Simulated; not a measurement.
# The substitutional impurity Sb_Li in LiTaF6 (R-3) at charge +2

How does the lattice of LiTaF6 (R-3) respond to Sb_Li at charge +2, and which states lie at the filling edge? The model is a cell of 64 host atoms with 1 Li taken out and 1 Sb put in.

Main program and level: unnamed code; plane-wave PAW DFT, LDA; relaxation and single points of a defect supercell at fixed charge in a uniform background.

### 1. Starting point

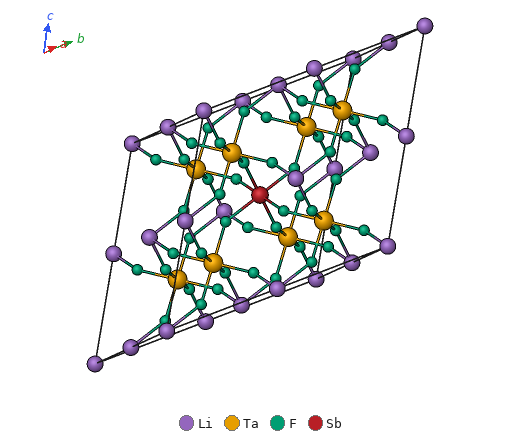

The starting structure, seen slightly off an axis (lithium purple, tantalum orange, fluorine teal, antimony red). Bonds to atoms that aren't drawn are left out. Some periodic images of atoms are drawn too.

The cell holds 64 atoms: 7 Li, 8 Ta, 48 F and 1 Sb. Cell: a = 10.633 Å, b = 10.633 Å, c = 10.633 Å, α = 56.4°, β = 56.4°, γ = 56.4°. It derives from LiTaF6 (space group R-3). Nearest the centre at fractional (0.250, 0.750, 0.750): Sb25 at 0.00 Å, F28 at 1.95 Å, F31 at 1.95 Å, F30 at 1.95 Å, F32 at 1.95 Å, F29 at 1.95 Å, F27 at 1.95 Å, F47 at 3.65 Å. The cell carries charge +2.

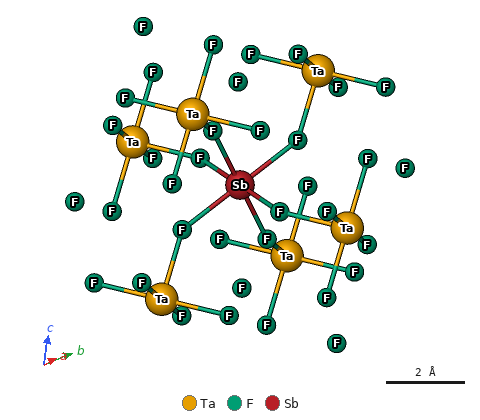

The atoms within 5 Å of the centre. Bonds to atoms that aren't drawn are left out.

As a file:

```xyz
64
Lattice="5.0267 2.9022 8.9092 -5.0267 2.9022 8.9092 0.0000 -5.8043 8.9092" Properties=species:S:1:pos:R:3 pbc="T T T"
Li    0.0000    0.0000    6.6819
Ta    0.0000    0.0000    0.0000
F     0.9809   -1.2412    7.8146
F    -1.5653   -0.2289    7.8146
F     0.5844    1.4701    7.8146
F    -0.9809    1.2412    5.5492
F     1.5653    0.2289    5.5492
F    -0.5844   -1.4701    5.5492
Li    0.0000   -2.9022   11.1365
Ta    0.0000   -2.9022    4.4546
F     0.9809   -4.1433   12.2692
F    -1.5653   -3.1311   12.2692
F     0.5844   -1.4321   12.2692
F    -0.9809   -1.6610   10.0038
F     1.5653   -2.6733   10.0038
F    -0.5844   -4.3722   10.0038
Li   -2.5134    1.4511   11.1365
Ta   -2.5134    1.4511    4.4546
F    -1.5325    0.2099   12.2692
F    -4.0787    1.2222   12.2692
F    -1.9289    2.9211   12.2692
F    -3.4942    2.6923   10.0038
F    -0.9480    1.6800   10.0038
F    -3.0978   -0.0190   10.0038
Sb   -2.5134   -1.4511   15.5911
Ta   -2.5134   -1.4511    8.9092
F    -1.5325   -2.6923   16.7239
F    -4.0787   -1.6800   16.7239
F    -1.9289    0.0190   16.7239
F    -3.4942   -0.2099   14.4584
F    -0.9480   -1.2222   14.4584
F    -3.0978   -2.9211   14.4584
Li    2.5134    1.4511   11.1365
Ta    2.5134    1.4511    4.4546
F     3.4942    0.2099   12.2692
F     0.9480    1.2222   12.2692
F     3.0978    2.9211   12.2692
F     1.5325    2.6923   10.0038
F     4.0787    1.6800   10.0038
F     1.9289   -0.0190   10.0038
Li    2.5134   -1.4511   15.5911
Ta    2.5134   -1.4511    8.9092
F     3.4942   -2.6923   16.7239
F     0.9480   -1.6800   16.7239
F     3.0978    0.0190   16.7239
F     1.5325   -0.2099   14.4584
F     4.0787   -1.2222   14.4584
F     1.9289   -2.9211   14.4584
Li    0.0000    2.9022   15.5911
Ta    0.0000    2.9022    8.9092
F     0.9809    1.6610   16.7239
F    -1.5653    2.6733   16.7239
F     0.5844    4.3722   16.7239
F    -0.9809    4.1433   14.4584
F     1.5653    3.1311   14.4584
F    -0.5844    1.4321   14.4584
Li    0.0000    0.0000   20.0457
Ta    0.0000    0.0000   13.3638
F     0.9809   -1.2412   21.1785
F    -1.5653   -0.2289   21.1785
F     0.5844    1.4701   21.1785
F    -0.9809    1.2412   18.9130
F     1.5653    0.2289   18.9130
F    -0.5844   -1.4701   18.9130
```

Screening for the image-charge correction: ε∞ = 2.33, ε0 = (6.24, 6.24, 6.42), computed on the host (DFPT, LDA).

The cell's shortest repeat is 10.1 Å.

### 2. Relaxation, LDA

The atoms start from small random displacements, which break the site symmetry. Forces are taken at one point at (¼, ¼, ¼). The cell holds 2 electrons fewer than the neutral one, with a uniform background that keeps it neutral on the whole.

Input file qp2.relax/input.yaml:

```yaml
crystal:
  lattice:
    - [2.51335179, 1.45108435, 4.45460915]
    - [-2.51335179, 1.45108435, 4.45460915]
    - [0.0, -2.90216864, 4.45460916]
  atoms:
    - { symbol: Li, position: [0.5, 0.5, 0.5] }
    - { symbol: Ta, position: [0.0, 0.0, 0.0] }
    - { symbol: F, position: [0.63733925, 0.24706806, 0.86987386] }
    - { symbol: F, position: [0.24706806, 0.86987386, 0.63733925] }
    - { symbol: F, position: [0.86987386, 0.63733925, 0.24706806] }
    - { symbol: F, position: [0.36266075, 0.75293194, 0.13012614] }
    - { symbol: F, position: [0.75293194, 0.13012614, 0.36266075] }
    - { symbol: F, position: [0.13012614, 0.36266075, 0.75293194] }
  supercell: [2, 2, 2]
  defects: [{ substitution: { at: 24, symbol: Sb } }]
total_charge: 2
basis:
  ecutwfc: 420
  xc_grid: 2
hamiltonian:
  xc: lda
kpoints:
  mp_grid: { grid: [1, 1, 1], shift: [0.25, 0.25, 0.25] }
scf:
  occupations: { method: fixed }
  max_iter: 60
output:
  forces: true
  charged_corrections: { epsilon: 2.33, static_epsilon: [6.24, 6.24, 6.42] }
relax:
  f_tol: 0.02
  max_steps: 80
  random_displacement: { seed: 6161 }
checkpoint:
  write: "../qp2.relax.run"
  compress: false
  write_wavefunctions: true
  write_every: 100000
```

Launch:

```sh
> dft run input.yaml --threads 4 --pin off --max-ram 6594MiB --backend cpu --events-out ev --progress --plain --runs-dir out
```

Numbers of over 12 decimals in the logs are rounded to 6 here.

The log of the run:

```text
[... repeated set-up lines and file paths are left out, and long positions are rounded to six places ...]
Engine: dft, x86_64-unknown-linux-gnu
Pseudopotentials: kind: paw
Pseudopotential: Li, paw, valence charge 3, recommended cutoff 420 eV (normal), Li.paw
Pseudopotential: Ta, paw, valence charge 13, recommended cutoff 420 eV (normal), Ta.paw
Pseudopotential: F, paw, valence charge 7, recommended cutoff 420 eV (normal), F.paw
Pseudopotential: Sb, paw, valence charge 15, recommended cutoff 420 eV (normal), Sb.paw
Functional definition: SPW92
  exchange = slater_x
  correlation = pw_c
Crystal: 64 atoms, lattice volume = 779.824 Å³
Basis set: ecut = 420 eV, 15251 PW (Γ), exchange–correlation on 144×144×144 points (8 copies of the dense FFT grid, shifted against one another)
Bands: 301, of which v1, the nominal top of the filled ones, is band 237 counted from 1 (236 counted from 0)
Symmetry: 1 space group operations
k-points: 1
Non-local potential: Li, projectors of the file, l = 0: 3, l = 1: 2, l = 2: 1
Non-local potential: Ta, projectors of the file, l = 0: 3, l = 1: 2, l = 2: 2, l = 3: 1
Non-local potential: F, projectors of the file, l = 0: 2, l = 1: 2, l = 2: 1
Non-local potential: Sb, projectors of the file, l = 0: 2, l = 1: 2, l = 2: 2, l = 3: 2
PAW form: soft (Blöchl's): semilocal exchange-correlation on the pseudo side does not see the compensation charge
PAW frozen core: Ta, regenerated for the run's functional, and the local potential with it (the file was generated under x = pbe(κ = 0.804, μ = 0.219515), c = pbe(β = 0.066725))
PAW frozen core: F, regenerated for the run's functional, and the local potential with it (the file was generated under x = pbe(κ = 0.804, μ = 0.219515), c = pbe(β = 0.066725))
PAW frozen core: Sb, regenerated for the run's functional, and the local potential with it (the file was generated under x = pbe(κ = 0.804, μ = 0.219515), c = pbe(β = 0.066725))
PAW one-centre angular grid: Li, 110 points (default); XC on 64 Gauss nodes
PAW one-centre angular grid: Ta, 590 points (default); XC on 64 Gauss nodes
PAW one-centre angular grid: F, 110 points (default); XC on 64 Gauss nodes
PAW one-centre angular grid: Sb, 590 points (default); XC on 64 Gauss nodes
Initial density: superposition of atomic densities (neutral atoms scaled as one to the charged cell's electrons: chi_scale 0, normalization atom), corrected by the library's trained network
Initial wavefunctions: pseudopotential atomic-orbital guess
Functional: x = slater, c = lda
SCF iter   1: F=—  HF=-123381.689965 eV  |F-HF|=—  |Δ(HF+E_count)|=         —  Δρ=1.09e-2  dr2=9.25e-1  ethr=1.77e-3  ⟨swp⟩=4.0  Hψ=1093  notcnv=0  defer=60
preconditioner: auto → Resta (q_TF=auto, 2.511 Å⁻¹)  ε∞=3.7  [insulator: Δε(μ)=2.839 eV  Ē_g=15.769 eV  n_scr=198 (ndim 8)  ℏωp=26.1 eV  f_vac=0.147  ε∞_Penn≈3.7]
SCF iter   2: F=—  HF=-123381.462257 eV  |F-HF|=—  |Δ(HF+E_count)|=   2.28e-1  Δρ=4.54e-3  dr2=6.24e-2  ethr=1.95e-4  ⟨swp⟩=2.0  Hψ=448  notcnv=0  defer=61
SCF iter   3: F=—  HF=-123381.441324 eV  |F-HF|=—  |Δ(HF+E_count)|=   2.09e-2  Δρ=1.75e-3  dr2=1.55e-2  ethr=1.32e-5  ⟨swp⟩=3.0  Hψ=478  notcnv=0  defer=62
SCF iter   4: F=—  HF=-123381.437613 eV  |F-HF|=—  |Δ(HF+E_count)|=   3.71e-3  Δρ=9.07e-4  dr2=4.75e-3  ethr=3.27e-6  ⟨swp⟩=2.0  Hψ=393  notcnv=0  defer=62
SCF iter   5: F=—  HF=-123381.435004 eV  |F-HF|=—  |Δ(HF+E_count)|=   2.61e-3  Δρ=2.36e-4  dr2=4.07e-4  ethr=1.00e-6  ⟨swp⟩=2.0  Hψ=530  notcnv=0  defer=55
SCF iter   6: F=—  HF=-123381.434903 eV  |F-HF|=—  |Δ(HF+E_count)|=   1.01e-4  Δρ=5.37e-5  dr2=3.54e-5  ethr=8.58e-8  ⟨swp⟩=2.0  Hψ=443  notcnv=0  defer=56
SCF iter   7: F=-123381.434892 eV  HF=-123381.434899 eV  |F-HF|=6.81e-6  |Δ(HF+E_count)|=   3.87e-6  Δρ=3.84e-5  dr2=9.55e-6  ethr=2.11e-9  ⟨swp⟩=4.0  Hψ=924  notcnv=0
SCF 1 converged in 7 iterations: F = -123381.434892 eV  dr2 = 9.55e-6
  greatest PAW one-centre occupation: 1.002 electrons in one spin orbital (limit 2), on the Sb atom at site 24 (counted from 0), in its partial waves of l = 2
relax step   1: F+E_penalty+E_count = -123381.43489234 eV  Δ(F+E_penalty+E_count) = +0.000e0 eV  max|allowed force component| = 6.937e0 eV/Å  Δτ_max = 0.0000 Å  (7 SCF iters, dr2 threshold 1.00e-5 eV, accepted)
[... the SCF cycles and remarks between the steps are left out from here to the last step ...]
relax step   2: F+E_penalty+E_count = -123387.28792682 eV  Δ(F+E_penalty+E_count) = -5.853e0 eV  max|allowed force component| = 1.279e0 eV/Å  Δτ_max = 0.1994 Å  (7 SCF iters, dr2 threshold 1.00e-4 eV, accepted)
relax step   3: F+E_penalty+E_count = -123388.04695374 eV  Δ(F+E_penalty+E_count) = -7.590e-1 eV  max|allowed force component| = 3.894e-1 eV/Å  Δτ_max = 0.2000 Å  (6 SCF iters, dr2 threshold 1.00e-4 eV, accepted)
relax step   4: F+E_penalty+E_count = -123388.10356398 eV  Δ(F+E_penalty+E_count) = -5.661e-2 eV  max|allowed force component| = 1.337e-1 eV/Å  Δτ_max = 0.0414 Å  (6 SCF iters, dr2 threshold 9.48e-6 eV, accepted)
relax step   5: F+E_penalty+E_count = -123388.10718905 eV  Δ(F+E_penalty+E_count) = -3.625e-3 eV  max|allowed force component| = 1.685e-1 eV/Å  Δτ_max = 0.0403 Å  (7 SCF iters, dr2 threshold 1.66e-6 eV, accepted)
relax step   6: F+E_penalty+E_count = -123388.11917202 eV  Δ(F+E_penalty+E_count) = -1.198e-2 eV  max|allowed force component| = 7.697e-2 eV/Å  Δτ_max = 0.0239 Å  (5 SCF iters, dr2 threshold 3.35e-6 eV, accepted)
relax step   7: F+E_penalty+E_count = -123388.12212520 eV  Δ(F+E_penalty+E_count) = -2.953e-3 eV  max|allowed force component| = 1.066e-1 eV/Å  Δτ_max = 0.0611 Å  (7 SCF iters, dr2 threshold 1.24e-6 eV, accepted)
relax step   8: F+E_penalty+E_count = -123388.12489343 eV  Δ(F+E_penalty+E_count) = -2.768e-3 eV  max|allowed force component| = 3.609e-2 eV/Å  Δτ_max = 0.0626 Å  (7 SCF iters, dr2 threshold 2.37e-6 eV, accepted)
relax step   9: F+E_penalty+E_count = -123388.12580413 eV  Δ(F+E_penalty+E_count) = -9.107e-4 eV  max|allowed force component| = 3.634e-2 eV/Å  Δτ_max = 0.0274 Å  (8 SCF iters, accepted)
relax step  10: F+E_penalty+E_count = -123388.12619207 eV  Δ(F+E_penalty+E_count) = -3.879e-4 eV  max|allowed force component| = 2.096e-2 eV/Å  Δτ_max = 0.0133 Å  (7 SCF iters, accepted)
relax step  11: F+E_penalty+E_count = -123388.12635693 eV  Δ(F+E_penalty+E_count) = -1.649e-4 eV  max|allowed force component| = 2.239e-2 eV/Å  Δτ_max = 0.0210 Å  (7 SCF iters, accepted)
SCF iter   1: F=—  HF=-123388.127698 eV  |F-HF|=—  |Δ(HF+E_count)|=         —  Δρ=2.73e-4  dr2=3.63e-4  ethr=8.01e-7  ⟨swp⟩=4.0  Hψ=594  notcnv=0  defer=62
SCF iter   2: F=—  HF=-123388.127583 eV  |F-HF|=—  |Δ(HF+E_count)|=   1.15e-4  Δρ=1.21e-4  dr2=4.65e-5  ethr=7.66e-8  ⟨swp⟩=2.0  Hψ=514  notcnv=0  defer=52
SCF iter   3: F=—  HF=-123388.126465 eV  |F-HF|=—  |Δ(HF+E_count)|=   1.12e-3  Δρ=3.94e-5  dr2=6.38e-6  ethr=9.81e-9  ⟨swp⟩=2.0  Hψ=469  notcnv=0  defer=52
SCF iter   4: F=—  HF=-123388.126464 eV  |F-HF|=—  |Δ(HF+E_count)|=   8.79e-7  Δρ=1.42e-5  dr2=9.61e-7  ethr=1.35e-9  ⟨swp⟩=2.0  Hψ=447  notcnv=0  defer=52
SCF iter   5: F=-123388.126464 eV  HF=-123388.126464 eV  |F-HF|=4.57e-8  |Δ(HF+E_count)|=   1.57e-7  Δρ=2.76e-6  dr2=9.11e-8  ethr=2.11e-11  ⟨swp⟩=3.0  Hψ=1130  notcnv=0
SCF 12 converged in 5 iterations: F = -123388.126464 eV  dr2 = 9.11e-8
relax step  12: F+E_penalty+E_count = -123388.12646430 eV  Δ(F+E_penalty+E_count) = -1.074e-4 eV  max|allowed force component| = 1.265e-2 eV/Å  Δτ_max = 0.0038 Å  (5 SCF iters, accepted)
NSCF: frozen V_eff on 1 k-points
the band table was solved once a step of the walk had ended and its energy, with any forces and stress, was formed, with the checks that follow a solve (1226 applications of the Hamiltonian). They found nothing against the state; [...]
SCF converged after 5 iterations
Free energy (F): -123388.126464 eV
Harris-Foulkes:  -123388.126464 eV  (|F-HF|=4.57e-8)
Internal energy: -123388.126464 eV  (E = F + TS)
E sigma→0 (E₀):  -123388.126464 eV
Fermi energy:    2.658767 eV
--- Per-component energies (eV) ---
  E_band       = -5214.619719
  E_kinetic    = 13065.568728
  E_local      = -41010.116465  (includes V_loc(G=0)·N_el)
  E_nonlocal   = 3925.509556
  E_hartree    = 15074.354557
  E_xc         = -5646.003421
  E_vxc        = -6614.597219  (∫ρ·V_xc dr)
  E_paw        = -78744.137899  (= ΣΔE_a)
  E_vpaw       = -4729.792016  (= ΣTr[D̂ρ^β])
  E_aug_tail   = 0.098376  (compensation charges beyond the density's cutoff)
  E_ewald      = -30061.466025
  E_core_change = 8.066128  (= ΣΔE_core)
  E_smearing   = -0.000000  (= −TS)
  E_closure    = -0.000000  (closes the sum)
  E_deformation_potential = 25.315976  (in the stress; not in F)
  Σ components = -123388.126464   (vs F -123388.126464, Δ=0.00e0)
--- Forces (eV/Å), atoms counted from 1 ---
  atom   1  Li     0.00012187     0.00170491    -0.00094182
  atom   2  Ta    -0.00070975     0.00170079    -0.00129918
  [... 3 atoms left out ...]
  atom   6  F      0.00299356    -0.00282083     0.00020778
  [... 18 atoms left out ...]
  atom  25  Sb    -0.00678031     0.00347040    -0.01156445
  [... 1 atom left out ...]
  atom  27  F      0.00295782    -0.00334159     0.00493099
  atom  28  F     -0.00216506    -0.00081103     0.00355306
  atom  29  F      0.00296602    -0.00048993     0.00284643
  atom  30  F      0.00089305     0.00155680    -0.00017543
  atom  31  F      0.00224352    -0.00141351    -0.00085343
  atom  32  F      0.00208444    -0.00239202    -0.00146826
  [... 14 atoms left out ...]
  atom  47  F      0.00000106     0.00046763    -0.00122007
  [... 8 atoms left out ...]
  atom  56  F     -0.00015188     0.00074981     0.00078742
  [... 8 atoms left out ...]
  max |Σ_I F_I| component: 1.58e-4 eV/Å
--- Charged-cell corrections in eV (Makov–Payne, q = +2.000 e, ε = [6.240, 6.240, 6.420]) ---
  F (periodic)     = -123388.126464  (uncorrected; the corrections below are reported, never added to it)
  E_corr1          = +1.433583  (monopole, q²α_M/2ε̄L, of the cell on which ε is isotropic)
  F Makov-Payne    = -123386.692881  (F + E_corr1; no measured alignment; for a localised charge, not one spread in a band: unchecked)
  no potential alignment in this run, which stands beside a crystal: run the host's input off dft write-host-input, and read the two finished runs by dft place-levels (neither reads a slab, a wire or a sheet, whose cell leaves a vacuum)
--- Band table (eV) ---
  k-point 0: bands = ["-64.8799", "-64.8792", "-64.8780", "-64.8302", [... 293 left out ...] "14.9313", "15.0579", "15.3029", "15.3840"]
--- Relaxed structure (12 steps of the walk, 12 accepted, 0 SCFs on fresh bases) ---
  F+E_penalty+E_count = -123388.12646430 eV   max|allowed force component| = 1.265e-2 eV/Å
  atoms:
    - { symbol: Li, position: [0.246383, 0.257153, 0.247381] }
    - { symbol: Ta, position: [-0.008247, 0.003226, 0.014962] }
    [... 3 atoms left out ...]
    - { symbol: F, position: [0.172845, 0.401149, 0.057531] }
    [... 18 atoms left out ...]
    - { symbol: Sb, position: [0.243319, 0.743649, 0.744892] }
    [... 1 atom left out ...]
    - { symbol: F, position: [0.313958, 0.625284, 0.947378] }
    - { symbol: F, position: [0.124253, 0.947163, 0.814247] }
    - { symbol: F, position: [0.445790, 0.815025, 0.624397] }
    - { symbol: F, position: [0.195349, 0.903129, 0.516680] }
    - { symbol: F, position: [0.403158, 0.515967, 0.695565] }
    - { symbol: F, position: [0.014055, 0.696972, 0.902769] }
    [... 14 atoms left out ...]
    - { symbol: F, position: [0.899082, 0.058965, 0.673335] }
    [... 8 atoms left out ...]
    - { symbol: F, position: [0.558176, 0.673834, 0.399042] }
    [... 8 atoms left out ...]
```

It took 64 s on 4 threads of Intel Xeon Platinum 8488C (Sapphire Rapids), shared host; peak memory 1.7 GiB; 3.9 min of CPU time.

Relaxation path:

```tsv
step	energy less that of the first step (eV)	largest force component (eV/Å)
1	0.0000	6.9375
2	-5.8530	1.2788
3	-6.6121	0.3894
4	-6.6687	0.1337
5	-6.6723	0.1685
6	-6.6843	0.0770
7	-6.6872	0.1066
8	-6.6900	0.0361
9	-6.6909	0.0363
10	-6.6913	0.0210
11	-6.6915	0.0224
12	-6.6916	0.0126
```

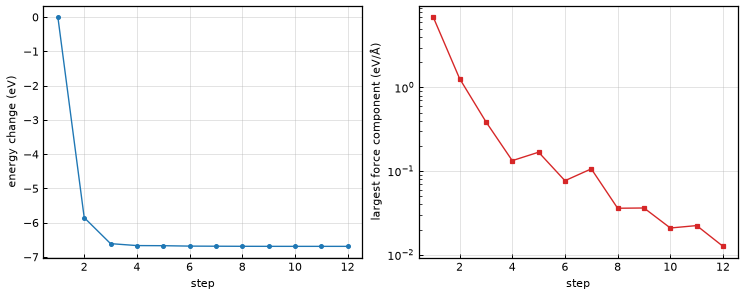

Energy and largest force along the relaxation.

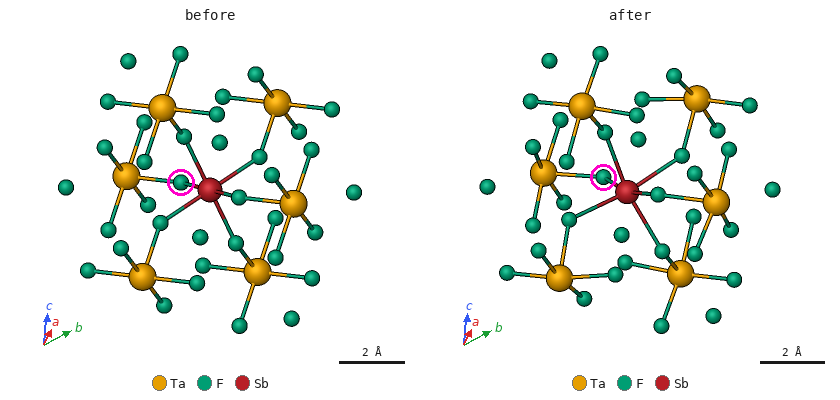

Before and after: the atoms that start within 5 Å of the centre. F32, which moves most, is ringed if it is among them. Bonds to atoms that aren't drawn are left out.

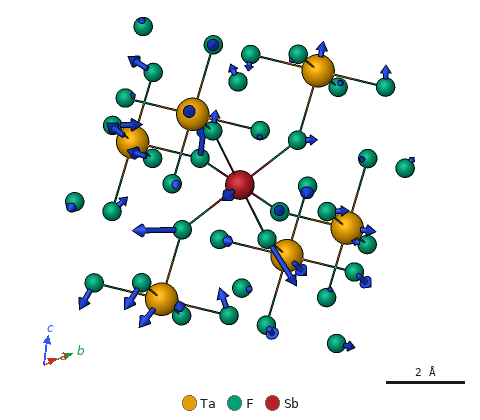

Displacements in the relaxation from the typed sites near the centre, exaggerated, the mean shift taken out; the longest in the cell stands for 0.43 Å. Bonds to atoms that aren't drawn are left out.

The atoms that moved most (Å, from the sites as typed, ahead of the random displacement, the mean shift of all atoms taken out):

```tsv
atom	dx	dy	dz	length
F32	-0.331	-0.256	-0.082	0.426
F31	0.385	-0.149	-0.074	0.419
F30	-0.059	0.398	-0.070	0.408
F55	0.001	-0.205	-0.106	0.231
F46	0.177	0.104	-0.106	0.231
F8	-0.173	0.102	-0.105	0.227
Ta18	-0.024	-0.197	-0.104	0.224
Ta58	0.182	0.080	-0.102	0.223
```

The largest force component ends at 0.0126 eV/Å, within the tolerance of 0.02 eV/Å. The energy fell by 6.69 eV, counted from the randomly displaced start.

Neighbours of Sb25 at the end:

```tsv
atom	distance (Å)
F27	2.128
F28	2.129
F29	2.129
F30	2.210
F31	2.212
F32	2.213
F6	3.428
F47	3.450
F56	3.455
```

(Part 1 of 2 ends here.)

[Logs are printed without paths, hosts, clocks, repeated set-up lines and the standing remarks that a program may print on its own settings, such as how far it seeks lower states.]

[Hosts, paths, dates, database ids (printed as entryN), source tags and the programs' standing remarks are cut or masked in the printed files.]

[A defect's name tells the site on which it was built; relaxed atoms can leave that site.]

[For some hosts the program warned that the k-mesh of the response run may be too coarse for force constants and the static dielectric constant; such warnings are not shown here.]
